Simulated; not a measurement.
# C₂H₃NTe: one molecule under many settings

How do the results and run time of C₂H₃NTe respond when the settings are drawn wide?

Method: the settings change from run to run; program: unnamed code, Gaussian basis.

## Step 1: The relaxed structure

The structure was relaxed beforehand with PBE0-D4 in a triple-zeta def2 set. Te takes a core potential in def2 sets; no spin-orbit term is included.

SMILES `NC#C[TeH]`, 7 atoms, charge 0, spin multiplicity 1.

Atoms are counted from 1 here; the program's logs count them from 0.

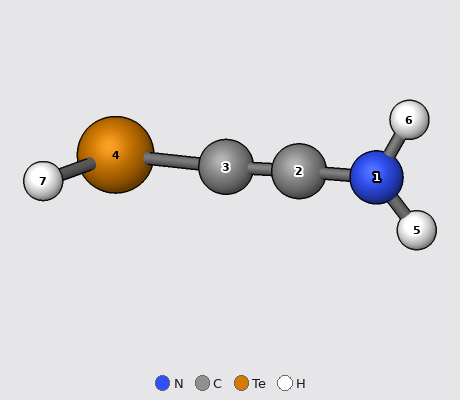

The structure; nitrogen blue, carbon grey, tellurium orange, hydrogen white; atoms are numbered from 1 in the order of the file.

## Step 2: PBE0-DH/def2-SVPD

Options: atoms shaken by 0.08 Å, the search for lower states set to off.

in.yaml reads:

```yaml
crystal:
  periodic: [false, false, false]
  atoms:
    - {symbol: N, position_ang: [0.198660, 0.958061, 1.357362]}
    - {symbol: C, position_ang: [-0.130843, 0.051293, 0.421815]}
    - {symbol: C, position_ang: [-0.131364, -0.411574, -0.588321]}
    - {symbol: Te, position_ang: [-0.551607, -1.855924, -2.034441]}
    - {symbol: H, position_ang: [-0.492426, 1.821292, 1.358331]}
    - {symbol: H, position_ang: [-0.019257, 0.556433, 2.236150]}
    - {symbol: H, position_ang: [0.946970, -1.661034, -2.958352]}
basis:
  gaussian: {orbitals: def2-SVPD}
hamiltonian: {xc: {name: PBE0-DH}}
scf: {lower_state_search: off}
output: {forces: true}
```

Launch:

```sh
> dft run in.yaml --threads 2 --pin off --events-out ev --progress --plain --max-ram 4352MiB
```

The log of the run, cut to the lines that bear on the results:

```text
Functional definition: PBE0-DH
  name "PBE0-DH"
  cite "Brémond & Adamo, J. Chem. Phys. 135, 024106 (2011) doi:10.1063/1.3604569"
  cite "Perdew, Burke & Ernzerhof, Phys. Rev. Lett. 77, 3865 (1996) doi:10.1103/PhysRevLett.77.3865"
[...]
1281 factors; integrals over basis functions are off by at most 9.8e-4 eV
[...]
mean field -10890.23246719 eV, -400.2086615046 hartree, gradient 2.6e-6 eV, S^2 0.000000; 0 other end points of the search recorded, 0 dependent functions left out
7 core orbitals not correlated: weight in the atoms' cores, before any rotation towards them, 1.000 or more for the frozen orbitals, at most 0.000 for the correlated occupied ones
reference -10890.23249800 eV, -400.2086626367 hartree; 16, 16 occupied and 96, 96 virtual orbitals, 1281 factors
second order -19.10755800 eV of doubles, -0.00000000 eV of singles
[...]
Total energy: -10892.62094275 eV, -400.2964363624 hartree
Atom 0 at     0.198660     0.958061     1.357362 Å, force    -2.735096     2.641852     0.894830 eV/Å
Atom 1 at    -0.130843     0.051293     0.421815 Å, force     1.239292     7.802667    11.968417 eV/Å
Atom 2 at    -0.131364    -0.411574    -0.588321 Å, force    -0.953729    -8.703471   -14.485701 eV/Å
Atom 3 at    -0.551607    -1.855924    -2.034441 Å, force     1.431775     0.923953    -0.330438 eV/Å
Atom 4 at    -0.492426     1.821292     1.358331 Å, force     1.987742    -2.201296    -0.443483 eV/Å
Atom 5 at    -0.019257     0.556433     2.236150 Å, force     0.327136    -0.365188     1.508231 eV/Å
Atom 6 at     0.946970    -1.661034    -2.958352 Å, force    -1.297120    -0.098519     0.888143 eV/Å
Dipole moment:    -0.248188     0.108220     0.289751 e Å
Checks for a lower state left out: starts, cluster_reference, orbital_swaps, neighbouring_geometries, increment
```

It took 9 s on 2 threads of Arm Neoverse V1, shared host; peak memory 0.46 GiB.

Largest force 16.926 eV/Å, dipole 1.90 D.

## Step 3: wB97M-V/def2-SVPD

This run has finite nuclei, the search for lower states set to full.

in.yaml reads:

```yaml
crystal:
  periodic: [false, false, false]
  atoms:
    - {symbol: N, position_ang: [0.028028, 1.057300, 1.396384]}
    - {symbol: C, position_ang: [-0.081510, 0.220820, 0.368557]}
    - {symbol: C, position_ang: [-0.115291, -0.520950, -0.590540]}
    - {symbol: Te, position_ang: [-0.428112, -1.820145, -2.078213]}
    - {symbol: H, position_ang: [-0.532231, 1.894237, 1.380219]}
    - {symbol: H, position_ang: [0.157957, 0.658626, 2.312245]}
    - {symbol: H, position_ang: [1.032459, -1.557989, -2.834452]}
basis:
  gaussian: {orbitals: def2-SVPD, nuclear_model: gaussian}
hamiltonian: {xc: {name: wB97M-V}}
scf: {lower_state_search: full}
output: {forces: true}
```

The command is unchanged.

The log of the run, cut to the lines that bear on the results:

```text
Functional definition: wB97M-V
  name "wB97M-V"
  cite "Mardirossian & Head-Gordon, J. Chem. Phys. 144, 214110 (2016) doi:10.1063/1.4952647"
  cite "Becke, J. Chem. Phys. 107, 8554 (1997) doi:10.1063/1.475007"
  cite "Vydrov & Van Voorhis, J. Chem. Phys. 133, 244103 (2010) doi:10.1063/1.3521275"
  # Of w^i u^j: cxij and so on, Table III.
[...]
  gx(w, u) = 1 - cx + cx01*u + cx10*w
  gss(w, u) = css00 + css04*u^4 + css10*w + css20*w^2 + css43*w^4*u^3
  gos(w, u) = cos00 + cos10*w + (cos20 + cos21*u)*w^2 + (cos60 + cos61*u)*w^6
[...]
      + integral(e_c_pw_mod_opposite_spin*gos(b97_w_opposite, b97_u_opposite)) + vv10(b, c)
1283 factors; integrals over basis functions are off by at most 8.9e-4 eV
401 factors; integrals over basis functions are off by at most 2.8e-5 eV
[...]
mean field -10898.82998513 eV, -400.5246144612 hartree, gradient 7.3e-5 eV, S^2 0.000000; 0 other end points of the search recorded, 0 dependent functions left out
[...]
reference -10898.83006382 eV, -400.5246173532 hartree; 23, 23 occupied and 96, 96 virtual orbitals, 1283 factors
Total energy: -10898.83006382 eV, -400.5246173532 hartree
Atom 0 at     0.028028     1.057300     1.396384 Å, force     0.022266     0.286634     0.363569 eV/Å
Atom 1 at    -0.081510     0.220820     0.368557 Å, force     0.057186     0.041600     0.011379 eV/Å
Atom 2 at    -0.115291    -0.520950    -0.590540 Å, force     0.046846    -0.070682    -0.127419 eV/Å
Atom 3 at    -0.428112    -1.820145    -2.078213 Å, force    -0.064114    -0.403417    -0.490618 eV/Å
Atom 4 at    -0.532231     1.894237     1.380219 Å, force    -0.076751     0.186369     0.014389 eV/Å
Atom 5 at     0.157957     0.658626     2.312245 Å, force     0.055722    -0.045056     0.188855 eV/Å
Atom 6 at     1.032459    -1.557989    -2.834452 Å, force    -0.041155     0.004553     0.039844 eV/Å
Dipole moment:    -0.115858     0.215966     0.372084 e Å
```

Wall time 12 s (2 threads of Arm Neoverse V1, shared host); peak memory 0.37 GiB.

Largest force 0.638 eV/Å, dipole 2.14 D.

## Step 4: revPBE/def2-mTZVPP

Set apart from the defaults: unrestricted orbitals, D3(BJ) dispersion.

in.yaml, as its differences from that of step 3:

```diff
@@ -11,5 +11,5 @@
 basis:
-  gaussian: {orbitals: def2-SVPD, nuclear_model: gaussian}
-hamiltonian: {xc: {name: wB97M-V}}
-scf: {lower_state_search: full}
+  gaussian: {orbitals: def2-mTZVPP}
+magnetization: {spin_polarized: true, initial_magnetization: 0}
+hamiltonian: {xc: {name: revPBE}, dispersion: d3bj}
 output: {forces: true}
```

Same command.

The log of the run, cut to the lines that bear on the results:

```text
Functional definition: revPBE
  name "revPBE"
  cite "Zhang & Yang, Phys. Rev. Lett. 80, 890 (1998) doi:10.1103/PhysRevLett.80.890"
  cite "Perdew, Burke & Ernzerhof, Phys. Rev. Lett. 77, 3865 (1996) doi:10.1103/PhysRevLett.77.3865"
[...]
1056 factors; their error is unknown
[...]
mean field -10905.23483362 eV, -400.7599883019 hartree, gradient 1.1e-5 eV, S^2 0.000000; 0 other end points of the search recorded, 0 dependent functions left out
[...]
reference -10905.23487613 eV, -400.7599898641 hartree; 23, 23 occupied and 90, 90 virtual orbitals, 1056 factors
Total energy: -10905.57717189 eV, -400.7725690011 hartree
Atom 0 at     0.028028     1.057300     1.396384 Å, force     0.288765     0.187029     0.034026 eV/Å
Atom 1 at    -0.081510     0.220820     0.368557 Å, force    -0.047100     0.499808     0.697418 eV/Å
Atom 2 at    -0.115291    -0.520950    -0.590540 Å, force     0.077442    -0.519363    -0.745680 eV/Å
Atom 3 at    -0.428112    -1.820145    -2.078213 Å, force    -0.395335    -0.449584    -0.301970 eV/Å
Atom 4 at    -0.532231     1.894237     1.380219 Å, force    -0.257447     0.375538     0.042548 eV/Å
Atom 5 at     0.157957     0.658626     2.312245 Å, force     0.035087    -0.141638     0.432314 eV/Å
Atom 6 at     1.032459    -1.557989    -2.834452 Å, force     0.298588     0.048210    -0.158656 eV/Å
Dipole moment:    -0.124234     0.221443     0.385796 e Å
```

It took 2.7 s on 2 threads of Arm Neoverse V1, shared host.

Largest force 0.912 eV/Å, dipole 2.22 D, ⟨S²⟩ 0.000.

## Step 5: LC-wPBE/STO-3G

Options: atoms shaken by 0.15 Å.

in.yaml reads:

```yaml
crystal:
  periodic: [false, false, false]
  atoms:
    - {symbol: N, position_ang: [0.102750, 0.888813, 1.464970]}
    - {symbol: C, position_ang: [-0.049294, 0.090173, 0.161133]}
    - {symbol: C, position_ang: [0.047100, -0.099863, -0.565780]}
    - {symbol: Te, position_ang: [-0.478303, -2.068379, -2.033673]}
    - {symbol: H, position_ang: [-0.583747, 1.760860, 1.357648]}
    - {symbol: H, position_ang: [-0.250636, 1.002131, 2.174553]}
    - {symbol: H, position_ang: [1.033190, -1.470592, -2.592670]}
basis:
  gaussian: {orbitals: STO-3G}
hamiltonian: {xc: {name: LC-wPBE}}
```

Same command.

The log of the run, cut to the lines that bear on the results:

```text
Functional definition: LC-wPBE
  name "LC-wPBE"
  cite "Vydrov & Scuseria, J. Chem. Phys. 125, 234109 (2006) doi:10.1063/1.2409292"
  cite "Heyd & Scuseria, J. Chem. Phys. 120, 7274 (2004) doi:10.1063/1.1668634"
  cite "Ernzerhof & Perdew, J. Chem. Phys. 109, 3313 (1998) doi:10.1063/1.476928"
  cite "Perdew, Burke & Ernzerhof, Phys. Rev. Lett. 77, 3865 (1996) doi:10.1103/PhysRevLett.77.3865"
  parent pbe
[...]
530 factors; integrals over basis functions are off by at most 3.7e-5 eV
173 factors; integrals over basis functions are off by at most 2.9e-6 eV
[...]
mean field -181718.14967840 eV, -6678.0188276952 hartree, gradient 3.0e-5 eV, S^2 0.000000; 0 other end points of the search recorded, 0 dependent functions left out
reference -181718.14967840 eV, -6678.0188276954 hartree; 37, 37 occupied and 8, 8 virtual orbitals, 530 factors
Total energy: -181718.14967840 eV, -6678.0188276954 hartree
```

It took 0.91 s on 2 threads of Arm Neoverse V1, shared host.

## Step 6: HSE06/ANO-RCC-VTZP

Set apart from the defaults: multiplicity 3, atoms shaken by 0.15 Å.

in.yaml reads:

```yaml
crystal:
  periodic: [false, false, false]
  atoms:
    - {symbol: N, position_ang: [0.225094, 0.975334, 1.540750]}
    - {symbol: C, position_ang: [-0.278430, 0.509689, 0.398964]}
    - {symbol: C, position_ang: [-0.166780, -0.566437, -0.529178]}
    - {symbol: Te, position_ang: [-0.280031, -2.017960, -2.146278]}
    - {symbol: H, position_ang: [-0.485672, 1.581040, 1.267428]}
    - {symbol: H, position_ang: [0.157681, 0.714478, 2.270543]}
    - {symbol: H, position_ang: [1.165615, -1.713726, -2.955282]}
basis:
  gaussian: {orbitals: ANO-RCC-VTZP}
magnetization: {spin_polarized: true, initial_magnetization: 2}
hamiltonian: {xc: {name: HSE06}}
output: {forces: true}
```

Launched as before.

The log of the run, cut to the lines that bear on the results:

```text
Functional definition: HSE06
  name "HSE06"
  cite "Heyd, Scuseria & Ernzerhof, J. Chem. Phys. 118, 8207 (2003) doi:10.1063/1.1564060"
  cite "Krukau, Vydrov, Izmaylov & Scuseria, J. Chem. Phys. 125, 224106 (2006) doi:10.1063/1.2404663"
  cite "Heyd & Scuseria, J. Chem. Phys. 120, 7274 (2004) doi:10.1063/1.1668634"
  cite "Ernzerhof & Perdew, J. Chem. Phys. 109, 3313 (1998) doi:10.1063/1.476928"
  cite "Perdew, Burke & Ernzerhof, Phys. Rev. Lett. 77, 3865 (1996) doi:10.1103/PhysRevLett.77.3865"
  parent pbe
[...]
  # The whole range is PBE's own exchange, as in plane waves. The composition of these papers is wPBEh.
[...]
1619 factors; their error is unknown
91 factors; integrals over basis functions are off by at most 3.8e-6 eV
[...]
mean field -188460.12844272 eV, -6925.7819774069 hartree, gradient 2.0e-6 eV, S^2 2.017165; 4 other end points of the search recorded, 0 dependent functions left out
[...]
reference -188460.12852755 eV, -6925.7819805243 hartree; 38, 36 occupied and 162, 164 virtual orbitals, 1619 factors
Total energy: -188460.12852755 eV, -6925.7819805243 hartree
Relativity: scalar
Atom 0 at     0.225094     0.975334     1.540750 Å, force     3.609058     7.270596   -21.047156 eV/Å
Atom 1 at    -0.278430     0.509689     0.398964 Å, force    -0.182339    -5.392499    -4.794075 eV/Å
Atom 2 at    -0.166780    -0.566437    -0.529178 Å, force    -0.005554     0.963369     0.857583 eV/Å
Atom 3 at    -0.280031    -2.017960    -2.146278 Å, force     0.335457     1.466075     1.694744 eV/Å
Atom 4 at    -0.485672     1.581040     1.267428 Å, force    -1.638128     4.459185     1.413511 eV/Å
Atom 5 at     0.157681     0.714478     2.270543 Å, force    -1.903916    -8.917576    21.614043 eV/Å
Atom 6 at     1.165615    -1.713726    -2.955282 Å, force    -0.214579     0.150851     0.261350 eV/Å
Dipole moment:    -0.101414    -0.030500     0.202474 e Å
```

Wall time 86 s (2 threads of Arm Neoverse V1, shared host); peak memory 1.4 GiB.

Largest force 23.459 eV/Å, dipole 1.10 D, ⟨S²⟩ 2.017.

[end of part 1 of 2]
